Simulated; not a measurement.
## Molecular dynamics, with input and output: CH8NPSi (part 1 of 3)

- system: CH8NPSi, SMILES CN([SiH3])P
- method: RKS PBE-d3bjatm/def2-SVP

The geometry comes from this level: PBE0-D4/def2-TZVP. Figures and captions count atoms from 1; the log counts them from 0 in places.

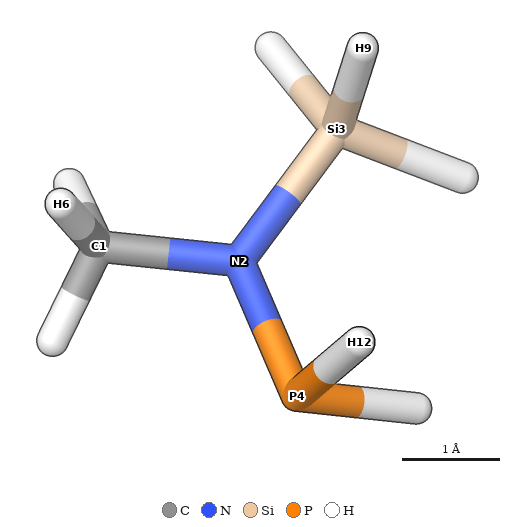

*The structure as given in the input (stick view, seen at a tilt; atoms are numbered from 1 in the order of the input).*

Bond lengths as drawn: C–H 1.09 to 1.10 Å, C–N 1.46 Å, H–P 1.42 to 1.43 Å, H–Si 1.48 to 1.49 Å, N–P 1.71 Å and N–Si 1.73 Å.

The input
```yaml
crystal:
  periodic: [false, false, false]
  atoms:
    - {symbol: C, position_ang: [-0.515509, 1.358287, -0.645708]}
    - {symbol: N, position_ang: [-0.110216, -0.003005, -0.316862]}
    - {symbol: Si, position_ang: [1.156389, -0.275683, 0.829620]}
    - {symbol: P, position_ang: [-1.219345, -1.232959, -0.740499]}
    - {symbol: H, position_ang: [-1.031241, 1.372781, -1.609287]}
    - {symbol: H, position_ang: [-1.187343, 1.798136, 0.101630]}
    - {symbol: H, position_ang: [0.365399, 2.000413, -0.724882]}
    - {symbol: H, position_ang: [1.770587, -1.597474, 0.548502]}
    - {symbol: H, position_ang: [0.671203, -0.279051, 2.240406]}
    - {symbol: H, position_ang: [2.159172, 0.813583, 0.683071]}
    - {symbol: H, position_ang: [-0.306691, -2.315160, -0.867643]}
    - {symbol: H, position_ang: [-1.675504, -1.695070, 0.535553]}
basis:
  gaussian: {orbitals: def2-SVP}
hamiltonian: {xc: {name: PBE}, dispersion: d3bjatm}
md: {timestep: 2 fs, n_steps: 50, ensemble: nvt_nose_hoover, temperature: 700, initial_velocities: maxwell_boltzmann, seed: 369}
```

Launch command:
```bash
dft run in.yaml --threads 4 --pin off --events-out ev --progress --plain --max-ram 10444MiB
```

The program's output
```
Functional definition: PBE
  name "PBE"
  cite "Perdew, Burke & Ernzerhof, Phys. Rev. Lett. 77, 3865 (1996) doi:10.1103/PhysRevLett.77.3865"
  parent pbe
  parameter kappa = 0.804
  parameter beta = 0.06672455060314922
  exchange = pbe_x(kappa = kappa, mu = beta*pi^2/3)
  correlation = pbe_c(beta = beta)
1197 factors; their error is unknown
mean field evaluation 1: about -19796.4059 eV, gradient 5.7e1 eV
mean field evaluation 2: about -19766.6662 eV, gradient 1.2e2 eV
mean field evaluation 4: about -19804.0481 eV, gradient 8.7e0 eV
mean field evaluation 8: about -19804.2162 eV, gradient 3.5e-1 eV
mean field evaluation 16: about -19804.1541 eV, gradient 3.1e-4 eV
mean field -19804.15406085 eV, -727.7892379983 hartree, gradient 1.7e-5 eV, S^2 0.000000; 0 other end points of the search recorded, 0 dependent functions left out
the calculation of the forces begins
reference -19804.15409684 eV, -727.7892393210 hartree; 25, 25 occupied and 79, 79 virtual orbitals, 1197 factors
md step     0: t =     0.00 fs  T =   700.0 K  F+E_penalty+E_count = -19804.44497539 eV  E_kin = 0.904820 eV  conserved = -19803.54015540 eV  (28 SCF iters)
these checks for a lower state are left out or cut short: starts, cluster_reference, orbital_swaps, neighbouring_geometries, increment
1197 factors; their error is unknown
mean field -19803.89187546 eV, -727.7796028629 hartree, gradient 1.5e-5 eV, S^2 0.000000; 0 other end points of the search recorded, 0 dependent functions left out
the calculation of the forces begins
reference -19803.89191091 eV, -727.7796041659 hartree; 25, 25 occupied and 79, 79 virtual orbitals, 1197 factors
md step     1: t =     2.00 fs  T =   552.5 K  F+E_penalty+E_count = -19804.18151657 eV  E_kin = 0.714164 eV  conserved = -19803.46736741 eV  (27 SCF iters, 3 dispersion substeps)
[... from here on the SCF iterations and repeated set-up lines of each step are left out, up to the last step ...]
md step     2: t =     4.00 fs  T =   424.9 K  F+E_penalty+E_count = -19804.00951752 eV  E_kin = 0.549207 eV  conserved = -19803.46043842 eV  (28 SCF iters, 3 dispersion substeps)
md step     3: t =     6.00 fs  T =   490.3 K  F+E_penalty+E_count = -19804.12686563 eV  E_kin = 0.633774 eV  conserved = -19803.49350348 eV  (27 SCF iters, 3 dispersion substeps)
md step     4: t =     8.00 fs  T =   398.2 K  F+E_penalty+E_count = -19804.00745981 eV  E_kin = 0.514661 eV  conserved = -19803.49362878 eV  (29 SCF iters, 3 dispersion substeps)
md step     5: t =    10.00 fs  T =   375.3 K  F+E_penalty+E_count = -19803.94959000 eV  E_kin = 0.485144 eV  conserved = -19803.46581091 eV  (28 SCF iters, 3 dispersion substeps)
md step     6: t =    12.00 fs  T =   489.5 K  F+E_penalty+E_count = -19804.11540931 eV  E_kin = 0.632726 eV  conserved = -19803.48485238 eV  (28 SCF iters, 3 dispersion substeps)
md step     7: t =    14.00 fs  T =   444.1 K  F+E_penalty+E_count = -19804.02773696 eV  E_kin = 0.574096 eV  conserved = -19803.45683058 eV  (28 SCF iters, 3 dispersion substeps)
md step     8: t =    16.00 fs  T =   502.1 K  F+E_penalty+E_count = -19804.11309386 eV  E_kin = 0.649047 eV  conserved = -19803.46844780 eV  (28 SCF iters, 3 dispersion substeps)
md step     9: t =    18.00 fs  T =   554.7 K  F+E_penalty+E_count = -19804.21061295 eV  E_kin = 0.717065 eV  conserved = -19803.49946065 eV  (27 SCF iters, 3 dispersion substeps)
md step    10: t =    20.00 fs  T =   418.3 K  F+E_penalty+E_count = -19803.95656011 eV  E_kin = 0.540734 eV  conserved = -19803.42325015 eV  (28 SCF iters, 3 dispersion substeps)
md step    11: t =    22.00 fs  T =   470.1 K  F+E_penalty+E_count = -19804.11856207 eV  E_kin = 0.607661 eV  conserved = -19803.51988735 eV  (28 SCF iters, 3 dispersion substeps)
md step    12: t =    24.00 fs  T =   409.7 K  F+E_penalty+E_count = -19803.99851854 eV  E_kin = 0.529624 eV  conserved = -19803.47958897 eV  (28 SCF iters, 3 dispersion substeps)
md step    13: t =    26.00 fs  T =   352.8 K  F+E_penalty+E_count = -19803.91147476 eV  E_kin = 0.456074 eV  conserved = -19803.46774401 eV  (30 SCF iters, 3 dispersion substeps)
md step    14: t =    28.00 fs  T =   433.6 K  F+E_penalty+E_count = -19804.03664274 eV  E_kin = 0.560432 eV  conserved = -19803.49046353 eV  (30 SCF iters, 3 dispersion substeps)
md step    15: t =    30.00 fs  T =   397.6 K  F+E_penalty+E_count = -19804.00490812 eV  E_kin = 0.513942 eV  conserved = -19803.50741501 eV  (28 SCF iters, 3 dispersion substeps)
md step    16: t =    32.00 fs  T =   338.1 K  F+E_penalty+E_count = -19803.89379044 eV  E_kin = 0.436980 eV  conserved = -19803.47537690 eV  (29 SCF iters, 3 dispersion substeps)
md step    17: t =    34.00 fs  T =   415.3 K  F+E_penalty+E_count = -19804.01541215 eV  E_kin = 0.536791 eV  conserved = -19803.49957029 eV  (28 SCF iters, 3 dispersion substeps)
md step    18: t =    36.00 fs  T =   315.8 K  F+E_penalty+E_count = -19803.85443815 eV  E_kin = 0.408206 eV  conserved = -19803.46966336 eV  (29 SCF iters, 3 dispersion substeps)
md step    19: t =    38.00 fs  T =   290.6 K  F+E_penalty+E_count = -19803.80497704 eV  E_kin = 0.375686 eV  conserved = -19803.45496564 eV  (29 SCF iters, 3 dispersion substeps)
md step    20: t =    40.00 fs  T =   421.3 K  F+E_penalty+E_count = -19804.02497860 eV  E_kin = 0.544601 eV  conserved = -19803.50892005 eV  (29 SCF iters, 3 dispersion substeps)
md step    21: t =    42.00 fs  T =   401.0 K  F+E_penalty+E_count = -19803.92704885 eV  E_kin = 0.518268 eV  conserved = -19803.44082786 eV  (28 SCF iters, 3 dispersion substeps)
md step    22: t =    44.00 fs  T =   483.9 K  F+E_penalty+E_count = -19804.08813901 eV  E_kin = 0.625442 eV  conserved = -19803.49873490 eV  (28 SCF iters, 3 dispersion substeps)
md step    23: t =    46.00 fs  T =   459.0 K  F+E_penalty+E_count = -19804.03181917 eV  E_kin = 0.593251 eV  conserved = -19803.47904226 eV  (28 SCF iters, 3 dispersion substeps)
md step    24: t =    48.00 fs  T =   408.0 K  F+E_penalty+E_count = -19803.94574494 eV  E_kin = 0.527440 eV  conserved = -19803.46304214 eV  (29 SCF iters, 3 dispersion substeps)
md step    25: t =    50.00 fs  T =   479.0 K  F+E_penalty+E_count = -19804.05891779 eV  E_kin = 0.619147 eV  conserved = -19803.48908885 eV  (28 SCF iters, 3 dispersion substeps)
md step    26: t =    52.00 fs  T =   395.6 K  F+E_penalty+E_count = -19803.95203877 eV  E_kin = 0.511321 eV  conserved = -19803.49473286 eV  (28 SCF iters, 3 dispersion substeps)
md step    27: t =    54.00 fs  T =   333.2 K  F+E_penalty+E_count = -19803.82434810 eV  E_kin = 0.430707 eV  conserved = -19803.45175884 eV  (30 SCF iters, 3 dispersion substeps)
md step    28: t =    56.00 fs  T =   498.9 K  F+E_penalty+E_count = -19804.09706636 eV  E_kin = 0.644816 eV  conserved = -19803.51530699 eV  (28 SCF iters, 3 dispersion substeps)
md step    29: t =    58.00 fs  T =   393.6 K  F+E_penalty+E_count = -19803.91259662 eV  E_kin = 0.508731 eV  conserved = -19803.47239601 eV  (28 SCF iters, 3 dispersion substeps)
md step    30: t =    60.00 fs  T =   313.5 K  F+E_penalty+E_count = -19803.78173549 eV  E_kin = 0.405248 eV  conserved = -19803.44954132 eV  (28 SCF iters, 3 dispersion substeps)
md step    31: t =    62.00 fs  T =   421.3 K  F+E_penalty+E_count = -19803.98636747 eV  E_kin = 0.544522 eV  conserved = -19803.51983710 eV  (28 SCF iters, 3 dispersion substeps)
md step    32: t =    64.00 fs  T =   323.5 K  F+E_penalty+E_count = -19803.77237223 eV  E_kin = 0.418140 eV  conserved = -19803.43741544 eV  (28 SCF iters, 3 dispersion substeps)
md step    33: t =    66.00 fs  T =   358.2 K  F+E_penalty+E_count = -19803.86575056 eV  E_kin = 0.462975 eV  conserved = -19803.49092387 eV  (29 SCF iters, 3 dispersion substeps)
md step    34: t =    68.00 fs  T =   338.7 K  F+E_penalty+E_count = -19803.80512000 eV  E_kin = 0.437753 eV  conserved = -19803.46079356 eV  (29 SCF iters, 3 dispersion substeps)
md step    35: t =    70.00 fs  T =   375.6 K  F+E_penalty+E_count = -19803.82643363 eV  E_kin = 0.485457 eV  conserved = -19803.44002756 eV  (29 SCF iters, 3 dispersion substeps)
md step    36: t =    72.00 fs  T =   623.1 K  F+E_penalty+E_count = -19804.20098752 eV  E_kin = 0.805370 eV  conserved = -19803.50278443 eV  (29 SCF iters, 3 dispersion substeps)
md step    37: t =    74.00 fs  T =   563.3 K  F+E_penalty+E_count = -19804.08629387 eV  E_kin = 0.728123 eV  conserved = -19803.47510393 eV  (28 SCF iters, 3 dispersion substeps)
md step    38: t =    76.00 fs  T =   518.7 K  F+E_penalty+E_count = -19803.99611746 eV  E_kin = 0.670432 eV  conserved = -19803.45165304 eV  (28 SCF iters, 3 dispersion substeps)
md step    39: t =    78.00 fs  T =   621.8 K  F+E_penalty+E_count = -19804.18290270 eV  E_kin = 0.803753 eV  conserved = -19803.51479057 eV  (29 SCF iters, 3 dispersion substeps)
md step    40: t =    80.00 fs  T =   390.6 K  F+E_penalty+E_count = -19803.80546297 eV  E_kin = 0.504935 eV  conserved = -19803.44484898 eV  (30 SCF iters, 3 dispersion substeps)
md step    41: t =    82.00 fs  T =   332.2 K  F+E_penalty+E_count = -19803.72445501 eV  E_kin = 0.429344 eV  conserved = -19803.44577892 eV  (30 SCF iters, 3 dispersion substeps)
md step    42: t =    84.00 fs  T =   434.5 K  F+E_penalty+E_count = -19803.91320829 eV  E_kin = 0.561663 eV  conserved = -19803.50913731 eV  (30 SCF iters, 3 dispersion substeps)
md step    43: t =    86.00 fs  T =   384.7 K  F+E_penalty+E_count = -19803.75052577 eV  E_kin = 0.497294 eV  conserved = -19803.41837244 eV  (29 SCF iters, 3 dispersion substeps)
md step    44: t =    88.00 fs  T =   508.2 K  F+E_penalty+E_count = -19803.99882113 eV  E_kin = 0.656962 eV  conserved = -19803.51539237 eV  (29 SCF iters, 3 dispersion substeps)
md step    45: t =    90.00 fs  T =   431.9 K  F+E_penalty+E_count = -19803.81946794 eV  E_kin = 0.558227 eV  conserved = -19803.44371657 eV  (29 SCF iters, 3 dispersion substeps)
md step    46: t =    92.00 fs  T =   481.0 K  F+E_penalty+E_count = -19803.88220383 eV  E_kin = 0.621719 eV  conserved = -19803.45175756 eV  (30 SCF iters, 3 dispersion substeps)
md step    47: t =    94.00 fs  T =   658.1 K  F+E_penalty+E_count = -19804.15226294 eV  E_kin = 0.850676 eV  conserved = -19803.50391990 eV  (28 SCF iters, 3 dispersion substeps)
md step    48: t =    96.00 fs  T =   494.2 K  F+E_penalty+E_count = -19803.87715867 eV  E_kin = 0.638822 eV  conserved = -19803.45184014 eV  (28 SCF iters, 3 dispersion substeps)
md step    49: t =    98.00 fs  T =   483.4 K  F+E_penalty+E_count = -19803.87181316 eV  E_kin = 0.624884 eV  conserved = -19803.46994036 eV  (28 SCF iters, 3 dispersion substeps)
these checks for a lower state are left out or cut short: starts, cluster_reference, orbital_swaps, neighbouring_geometries, increment
1197 factors; their error is unknown
mean field -19803.75920774 eV, -727.7747274143 hartree, gradient 1.5e-5 eV, S^2 0.000000; 0 other end points of the search recorded, 0 dependent functions left out
the calculation of the forces begins
reference -19803.75924396 eV, -727.7747287453 hartree; 25, 25 occupied and 79, 79 virtual orbitals, 1197 factors
1197 factors; their error is unknown
mean field evaluation 416: about -19803.8105 eV, gradient 2.2e0 eV
mean field -19803.75920774 eV, -727.7747274143 hartree, gradient 1.8e-5 eV, S^2 0.000000; 1 other end points of the search recorded, 0 dependent functions left out
the calculation of the forces begins
reference -19803.75924396 eV, -727.7747287453 hartree; 25, 25 occupied and 79, 79 virtual orbitals, 1197 factors
md step    50: t =   100.00 fs  T =   601.7 K  F+E_penalty+E_count = -19804.03823069 eV  E_kin = 0.777698 eV  conserved = -19803.49412416 eV  (30 SCF iters, 3 dispersion substeps)
```

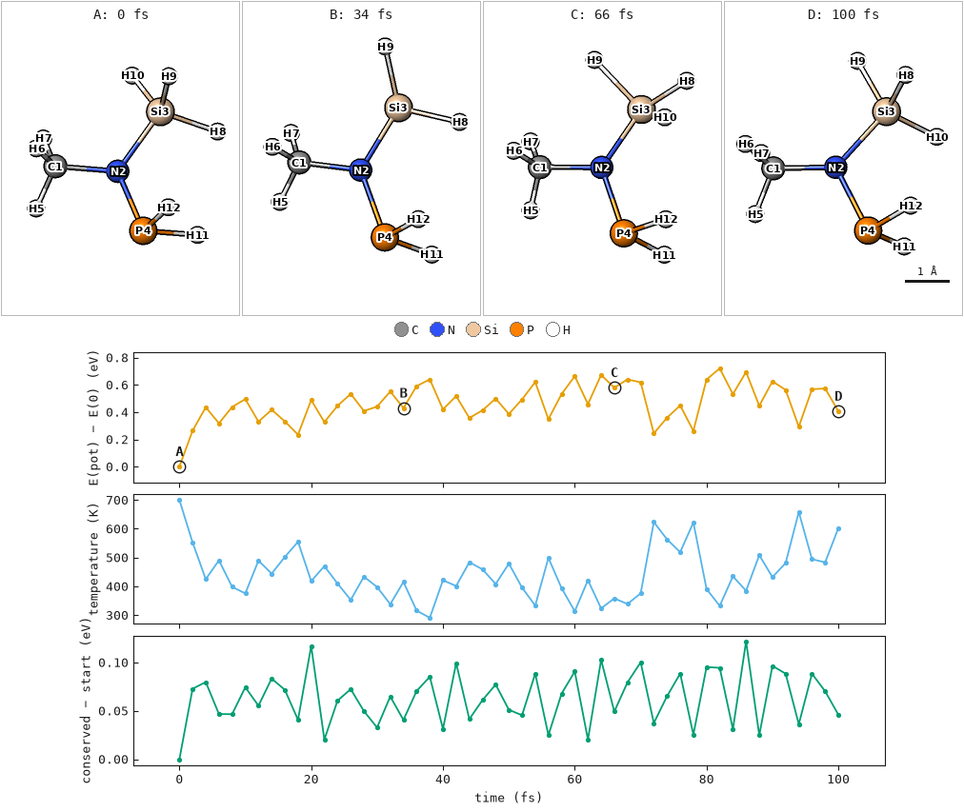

*Frames of the molecular dynamics (ball-and-stick, seen at a tilt) above the curves, on which the letters mark them.*

The trajectory kept here has 51 frames over 100 fs. The temperature starts at 700 K, ranges from 291 to 700 K and averages 452 K over the second half. The potential energy ends 0.407 eV above its first value. The conserved quantity stays within 0.12 eV. After an unweighted best fit of the last frame on the first, the root-mean-square displacement is 1.15 Å, and H10 has moved furthest (2.25 Å).

```
Total energy: -19804.03826690 eV, -727.7849826494 hartree
Atom 0 at    -0.684193     1.460671    -0.575723 Å, force    -1.925801     0.091044     0.436123 eV/Å
Atom 1 at    -0.273768     0.108319    -0.138029 Å, force     0.783921    -0.328877     0.025414 eV/Å
Atom 2 at     1.196994    -0.342289     0.825421 Å, force    -0.148160     1.542129     0.475720 eV/Å
Atom 3 at    -1.128474    -1.269203    -0.820643 Å, force    -1.159070     0.863155     0.764297 eV/Å
Atom 4 at    -1.392519     1.421941    -1.474933 Å, force     0.562985    -0.330801     0.789735 eV/Å
Atom 5 at    -1.292254     2.069909     0.221843 Å, force     0.949163    -0.893609    -0.826582 eV/Å
Atom 6 at     0.134768     2.086428    -0.927058 Å, force     0.764865     0.278715     0.045492 eV/Å
Atom 7 at     0.874207    -0.695191     2.280029 Å, force    -0.165176    -0.401657    -0.500958 eV/Å
Atom 8 at     2.100947     0.905668     1.170839 Å, force    -0.495012    -0.640731    -0.689975 eV/Å
Atom 9 at     1.993940    -1.427797     0.120669 Å, force    -0.221131     0.184678     0.150457 eV/Å
Atom 10 at    -0.128127    -1.905191    -1.593010 Å, force     0.654643    -0.594979     0.050560 eV/Å
Atom 11 at    -1.166331    -2.155055     0.369665 Å, force     0.398774     0.230933    -0.720284 eV/Å
Dipole moment:     0.062019     0.009538    -0.099691 e Å
```

Trajectory as extended XYZ (Å, eV, eV/Å), 38 of the 51 frames kept, from step=0 to step=50
```
12
Properties=species:S:1:pos:R:3:forces:R:3 step=0 time_fs=0.0 energy=-19804.44497 temperature=700.0
C    -0.5155    1.3583   -0.6457    0.1026  -0.3103   0.0928
N    -0.1102   -0.0030   -0.3169    0.0634   0.4325  -0.2606
Si    1.1564   -0.2757    0.8296    0.3272  -0.0365   0.2984
P    -1.2193   -1.2330   -0.7405   -0.7434  -0.1411  -0.6444
H    -1.0312    1.3728   -1.6093   -0.2764   0.0402  -0.5014
H    -1.1873    1.7981    0.1016   -0.3624   0.2878   0.3732
H     0.3654    2.0004   -0.7249    0.4375   0.3643  -0.0487
H     1.7706   -1.5975    0.5485    0.1547  -0.3049  -0.0518
H     0.6712   -0.2791    2.2404   -0.0848  -0.0168   0.3513
H     2.1592    0.8136    0.6831    0.2419   0.2333  -0.0197
H    -0.3067   -2.3152   -0.8676    0.2783  -0.3579  -0.0072
H    -1.6755   -1.6951    0.5356   -0.1386  -0.1906   0.4182
12
Properties=species:S:1:pos:R:3:forces:R:3 step=1 time_fs=2.0 energy=-19804.18152 temperature=552.5
C    -0.4986    1.3496   -0.6401   -0.5372   1.7239   2.0919
N    -0.1309   -0.0057   -0.3087    0.6510   0.5156   0.0507
Si    1.1662   -0.2743    0.8294   -0.1052   0.3175   0.7978
P    -1.2271   -1.2387   -0.7455    0.0389   0.1216  -2.1195
H    -1.0022    1.3771   -1.5864   -0.6696   0.0318  -1.1931
H    -1.2762    1.8615    0.1501    1.5637  -0.8471  -1.3628
H     0.4086    2.0315   -0.7387   -0.6469  -0.5292   0.2702
H     1.7822   -1.6175    0.5696   -0.0350  -0.0451   0.0986
H     0.6269   -0.1413    2.2751    0.3243  -0.2561  -0.4341
H     2.1774    0.8240    0.6512    0.0872  -0.0155  -0.0355
H    -0.2466   -2.2789   -0.9070   -0.1104  -0.2356   0.0659
H    -1.6533   -1.6796    0.4742   -0.5609  -0.7818   1.7699
```

The run behind this (12 atoms in its input) took 51 s of wall time on 4 threads of Arm Neoverse V2. The host was shared, so the time is rough. The program was a development build.
